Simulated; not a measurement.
# BeCr₂O₄: which moments are parallel?

BeCr₂O₄, orthorhombic, space group Pnma (No. 62). Collinear spins, PBEsol+U. Red arrows stand for moments up, blue ones for moments down; the arrows' direction in space is only a way to draw them. Other atoms are drawn small. Thin lines mark a cell that repeats in the calculation.

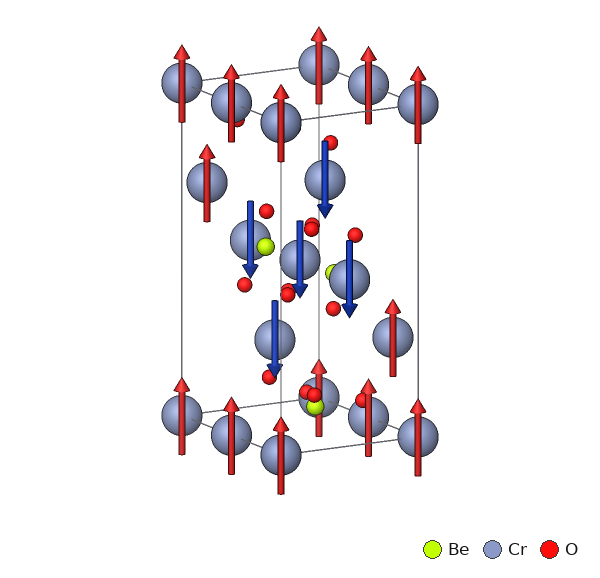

The Cr atoms carry 2.43 μB each, as the program attributes them to the atoms. Counted once each, as many moments point up as down, so the order is antiferromagnetic; the picture shows some atoms more than once. One run doesn't tell whether another order has a lower energy.

Measured cost: 5.3 s on 1 × NVIDIA GB200 (shared by up to 2 runs) with 32 threads of Arm Neoverse V2, shared host (SCF, PBEsol+U, spin-polarised, BeCr2O4, 28 atoms, k-mesh 4×4×6, cutoff 420 eV).
